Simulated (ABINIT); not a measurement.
Ag3SI (R3), treated twice.

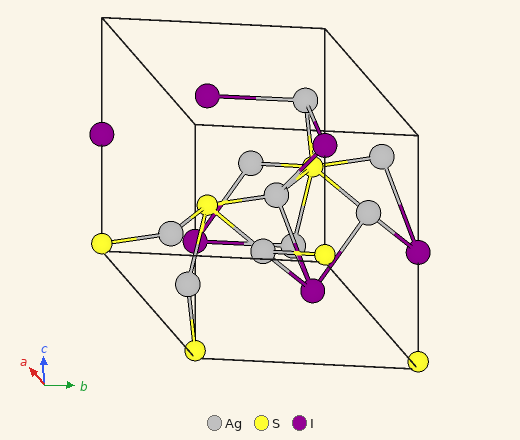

The structure (silver light grey, sulfur yellow, iodine purple). Bonds to atoms that aren't drawn are left out. Some periodic images of atoms are drawn too.

The structure is trigonal, space group R3 (No. 146). The conventional cell has a = 6.883 Å, b = 6.883 Å, c = 8.430 Å, α = 90.00°, β = 90.00°, γ = 120.00°. Nearest to Ag lie 2 S at 2.52 to 2.54 Å and 4 Ag at 3.01 to 3.11 Å and 2 I at 3.02 to 3.16 Å. Nearest to S lie 6 Ag at 2.52 to 2.54 Å. I has 6 Ag at 3.02 to 3.16 Å nearest. Farther neighbours and most contacts between anions are not listed.

```
Ag S I
1.0
     3.44169    1.98706    2.81013
    -3.44169    1.98706    2.81013
     0.00000   -3.97412    2.81013
Ag S I
3 1 1
Cartesian
  -1.2373 2.7511 4.0382
  -1.7639 -2.4471 4.0382
  3.0012 -0.3040 4.0382
  0.0000 0.0000 0.2689
  0.0000 0.0000 4.2152
```

The cell and positions come from the Crystallography Open Database and are kept as given unless a step says otherwise. Spin-orbit coupling is left out unless a run names it.

The first (ABINIT, G0W0 on LDA, norm-conserving files, 2×2×2 mesh, 175 bands, screening to 130.6 eV, Godby-Needs plasmon pole) moved the gap on the mesh from 0.52 eV to 1.17 eV.

Question: What gap does the second give (ABINIT, evGW on LDA, norm-conserving files, 2×2×2 mesh, 175 bands, screening to 130.6 eV, Godby-Needs plasmon pole, carried to self-consistency)?

1.38 eV, that is +0.22 eV from the first. Updating W too weakens the screening and widens the gap further.

The 2×2×2 mesh is coarse for this cell, which bears on the long-range parts of exchange and screening.

In the updated screening the q = 0 part is built from Kohn-Sham bands under a rigid shift, the other q from the quasiparticle levels.

Measured cost of this study's runs, whether or not they are used above (ABINIT, LDA, Ag3SI, 5 atoms, cutoff 39 Ha), all on 4 MPI ranks of Arm Neoverse V1, shared host:

| run | k-mesh | bands | screening cutoff | frequencies | runs | wall time |
| --- | --- | --- | --- | --- | --- | --- |
| SCF | 4×4×4 | – | – | – | 1 | 86 s |
| states at fixed density | 2×2×2 | 191 | – | – | 1 | 78 s |
| screening | 2×2×2 | 175 | 4.8 Ha | plasmon pole | 1 | 60 s |
| G0W0 self-energy | 2×2×2 | 175 | 4.8 Ha | plasmon pole | 1 | 21 s |
| screening, one cycle | 2×2×2 | 175 | 4.8 Ha | plasmon pole | 6 | 24 to 39 s each |
| evGW self-energy, one cycle | 2×2×2 | 175 | 4.8 Ha | plasmon pole | 3 | 4.5 to 4.6 min each |

Each time is that of one step. Some steps read the files of earlier runs, which need not all be listed here.

[Paths, hosts, dates, memory and timing lines, banners, echoed tables and standing remarks are left out of the program output.]

[Logs are printed without paths, hosts, clocks, repeated set-up lines and the standing remarks that a program may print on its own settings, such as how far it seeks lower states.]

[Runs of the session that timed out or met a known fault of the program may be left out.]

[Hosts, paths, dates, database ids (printed as entryN), source tags and the programs' standing remarks are cut or masked in the printed files.]

[G0W0 gaps are taken among the corrected bands and points alone; a level outside them can change the order at an edge.]

[Where the unnamed code stands beside ABINIT at settings called matched, ABINIT's density can come from a denser mesh and the files from another edition; pairs whose starting gaps differed by over 0.03 eV were left out, so agreement reads better than it is.]
